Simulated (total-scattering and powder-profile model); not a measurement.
# Distances between atoms in BaRu₄Sb₁₂: the function G(r)

BaRu₄Sb₁₂, cubic, space group Im3̄ (No. 204), a = 9.381 Å (computed by DFT). The reduced pair distribution function G(r) below was computed from this structure for X-rays, with data up to Q = 30 Å⁻¹.

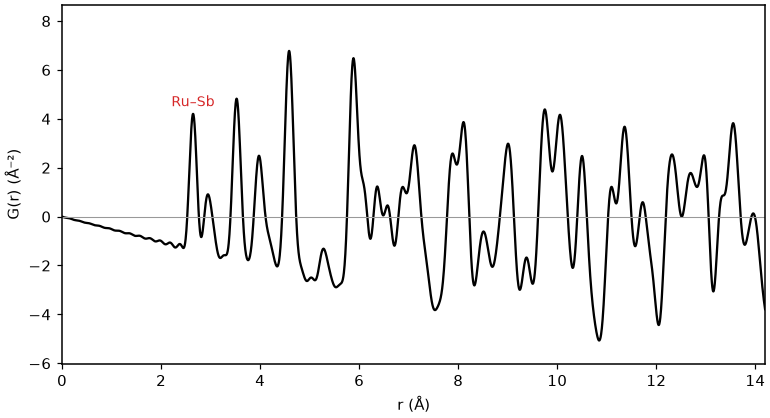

The first peak, at 2.65 Å, comes from Ru–Sb pairs: in the structure Ru has six Sb neighbours at 2.65 Å. Sb–Sb pairs at 2.92 to 3.00 Å lie under the same peak or beside it. Next come Sb–Sb pairs at 3.51 Å and Ba–Sb pairs at 3.56 Å. Below the first distance there are no pairs, so G(r) falls along −4πρ₀r, here with ρ₀ = 0.041 atoms/Å³; the ripples on that line and between the peaks come from the cut at Q = 30 Å⁻¹.
